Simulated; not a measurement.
# TiPt (Pm-3m): a soft mode frozen in, part 3 of 3

Aim: this structure of TiPt (Pm-3m) is to be tested for unstable modes, and one is followed downhill.

DFT PBEsol, scalar-relativistic, plane waves, PAW; PAW set soft_1.

So far. Step 5 (Energy along the mode, all amplitudes (two of the runs …): The lowest of the steps tried is at 0.22 Å, 34.0 meV/atom below the parent; the bottom of the well need not coincide with a step. Step 7 (The new phase in its own primitive cell): The largest force component left is 0.17 meV/Å and the pressure is -0.002 GPa, within the tolerances set. The cell now holds 15.15 Å³/atom. The relaxed cell has a, b, c = 6.544, 6.715, 2.758 Å (conventional setting).

## (8) Modes of the new phase, k-mesh 10×10×16

A relaxed structure may still be a saddle point, so its zone-centre modes are computed. No field response is asked, since the mesh shows no gap.

File input.yaml:

```yaml
crystal:
  lattice:
    - [3.2719433896, -3.3575087148, 0.0]
    - [3.2719433896, 3.3575087148, 0.0]
    - [0.0, 0.0, 2.7576346927]
  atoms:
    - { symbol: Ti, position: [0.2159027928, 0.2159027928, 0.5] }
    - { symbol: Ti, position: [0.7840972072, 0.7840972072, 0.5] }
    - { symbol: Pt, position: [0.2893343884, 0.7106656116, 0.0] }
    - { symbol: Pt, position: [0.7106656116, 0.2893343884, 0.0] }
kpoints:
  mp_grid: { grid: [10, 10, 16] }
hamiltonian:
  xc: pbesol
  pseudopotentials: { kind: paw, paw: { folder: soft_1 }, xc_functional: pbe }
scf:
  occupations: { method: methfessel_paxton, width: 0.2 }
output:
  eigenvalues: true
phonons:
  method: dfpt
```

Launch:

```bash
> dft run input.yaml --threads 4 --pin off --max-ram 10240MiB --backend cpu --events-out ev --progress --plain --runs-dir out
```

Numbers of over 12 decimals in the logs are rounded to 6 here.

Log:

```text
zone centre: on kpoints.mp_grid the ground state, and the responses unless they are solved on pairs of k-points, stand on 468 of the mesh's 1600 k-points, reduced under 2 symmetry operations, with k and −k counted as one. Each operation leaves every solved displacement unchanged or reverses it
[...]
Crystal: 4 atoms, lattice volume = 60.588 Å³
Basis set: ecut = 420 eV, 1169 PW (Γ), exchange–correlation on 64×64×40 points (8 copies of the dense FFT grid, shifted against one another)
Bands: 36, of which v1, the nominal top of the filled ones, is band 30 counted from 1 (29 counted from 0)
Symmetry: 8 space group operations
k-points: 468 of 1600 (irreducible under 2 space group operations, time reversal used)
[...]
SCF iter   1: F=—  HF=-29736.940354 eV  |F-HF|=—  |Δ(HF+E_count)|=         —  Δρ=3.88e-1  dr2=1.77e2  ethr=3.10e-3  ⟨swp⟩=4.4  Hψ=112190  notcnv=0
[...]
SCF iter  12: F=-29722.304009 eV  HF=-29722.304009 eV  |F-HF|=0.00e0  |Δ(HF+E_count)|=  2.91e-11  S|Δr|=    0.00e0  Δρ=8.17e-8  dr2=2.98e-12  ethr=1.00e-12  ⟨swp⟩=11.1  Hψ=87516  notcnv=0
SCF 1 converged in 12 iterations: F = -29722.304009 eV  dr2 = 2.98e-12
[...]
DFPT response loops at Γ: preconditioner auto → Kerker (q_TF=auto, 2.724 Å⁻¹) (partly filled bands, converged f_vac=0.000); β = 1.00, the filter's whole step (`scf.mixing.beta` (0.50) is not read by the response loops under this deck's `scf.mixing.preconditioner`; to damp them name `kerker` or `kerker_dos`, under which they read `scf.mixing.beta`, and type it under 1.00, their step now; both keys bind the ground state too); Broyden in place of MSR1
SCF converged after 12 iterations
[...]
Free energy (F): -29722.304009 eV
[...]
Internal energy: -29722.306524 eV  (E = F + TS)
E sigma→0 (E₀):  -29722.304638 eV
Entropy (-TS):   0.002515 eV (0.629 meV/atom)
Fermi energy:    19.614960 eV
[...]
--- Band table (eV; the first three rows and the last of 468) ---
  k-point 0: bands = [... 26 lower, 17.3566, 17.4464, 18.7744, 18.9697, 19.3980, 19.5819, 20.4006, 21.3178, ... 8 higher]
  k-point 1: bands = [... 26 lower, 17.3006, 17.5022, 18.7825, 18.8961, 19.4616, 19.6718, 20.3694, 21.3030, ... 8 higher]
  k-point 2: bands = [... 26 lower, 17.2614, 17.6145, 18.6840, 18.7619, 19.6801, 19.9372, 20.2835, 21.2246, ... 8 higher]
  k-point 467: bands = [... 26 lower, 19.8845, 19.9518, 20.1859, 20.2603, 20.3083, 20.8825, 20.9092, 21.0826, ... 8 higher]
--- Phonons (Γ-DFPT): 6 representative perturbations + reference, on 468 of 1600 k-points (Σ response iterations 18) ---
  k mesh reduced under 2 symmetry operations, with k and −k counted as one. Each operation leaves every solved displacement unchanged or reverses it
  ASR residual: 1.979e-5 → 0.000e0 eV/Å²; symmetrization residual: 2.727e-6 eV/Å²
  ASR residual per site (eV/Å²): 1.98e-5 1.98e-5 7.83e-6 7.83e-6
  Γ frequencies (cm⁻¹): 0.00 0.00 0.00 38.04 76.82 123.83 129.45 170.53 182.32 202.25 236.66 264.79
  non-analytic LO–TO correction: not included (Born effective charges unavailable; polar crystals: no LO–TO splitting at Γ)
```

The job ended after 2.9 min (4 threads of Arm Neoverse V2, shared host; peak memory 3.4 GiB; 11 min of CPU time).

This step gave:

- sum-rule residual before enforcement: 1.98e-5 eV/Å²
- point group: mmm
- highest optical mode at the zone centre (no LO-TO term): 264.8 cm⁻¹
- lowest optical zone-centre mode: 38.04 cm⁻¹

Patterns of degenerate modes are one choice out of their space. The modes at Γ (shares of kinetic energy by element, %):

```
mode  frequency (cm⁻¹)  symmetry  Ti %  Pt %
   1               0.0  acoustic    20    80
   2               0.0  acoustic    20    80
   3               0.0  acoustic    20    80
   4              38.0       B1g    15    85
   5              76.8       B3g     0   100
   6             123.8        Ag     8    92
   7             129.4       B2g   100     0
   8             170.5       B1u    80    20
   9             182.3       B2u    80    20
  10             202.2       B3u    80    20
  11             236.7       B1g    85    15
  12             264.8        Ag    92     8
```

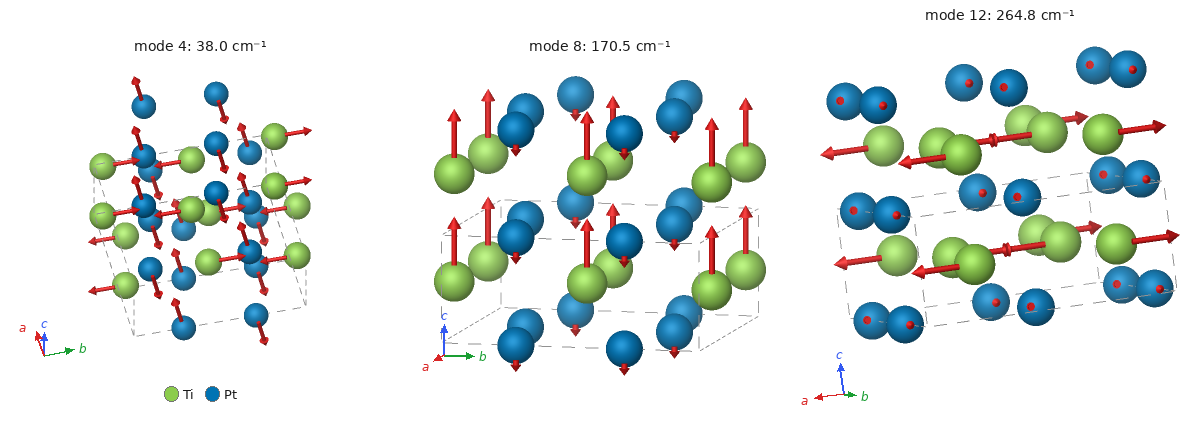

Displacement patterns of modes 4, 8 and 12 at Γ; arrows are exaggerated. 1×1×2 conventional cells are drawn. Some periodic images of atoms are drawn too.

Before it was imposed, the acoustic sum rule was missed by 2.0e-5 eV/Å². Small misses are needed for a sound result but don't prove that mesh and cutoff are converged. The lowest optical mode is real, 38.0 cm⁻¹.

## (9) What came out

| Property | Result |
| --- | --- |
| unstable mode of the parent | q = (0, -0.5, -0.5), 109i cm⁻¹ |
| depth at the lowest point sampled | 34.0 meV/atom |
| largest atomic shift at that point | 0.22 Å |
| space group reached (within 0.01 Å) | Cmmm |
| energy gained over the parent (first relaxation, on the mesh of the frozen mode) | 147 meV/atom |
| volume per atom, phase reached | 15.1 Å³ |
| lowest optical zone-centre mode, phase reached | 38.0 cm⁻¹ |
| highest optical mode at the zone centre (no LO-TO term), phase reached | 265 cm⁻¹ |

What this shows: Along this mode the structure falls into Cmmm, 147 meV/atom below the parent. At the parent's cell the well is 34.04 meV/atom deep on the steps tried, with its lowest point at a shift of 0.22 Å. Relaxing atoms and cell changes the gain by +113.14 meV/atom against the lowest step (energies at zero smearing). Most of the total comes from this relaxation. The new phase has no imaginary mode at the zone centre of its cell; other wavevectors were not checked. Of the 4 patterns followed to their end from this parent, this one ends 18.0 meV/atom above the lowest, Pmma. Each path keeps the symmetry of its pattern, so a lower phase may lie along a pattern not tried. With no gap, or one that is small against the smearing, the frequencies hang on the k mesh and the smearing, most of all near Kohn anomalies. Spin-orbit coupling is left out, which can matter for the heavy elements here. The PAW files were made for PBE and serve the other functionals too. A phonon run warned that its eigensolver left some bands unconverged in a pass.

[Logs are printed without paths, hosts, clocks, repeated set-up lines and the standing remarks that a program may print on its own settings, such as how far it seeks lower states.]

[Hosts, paths, dates, database ids (printed as entryN), source tags and the programs' standing remarks are cut or masked in the printed files.]
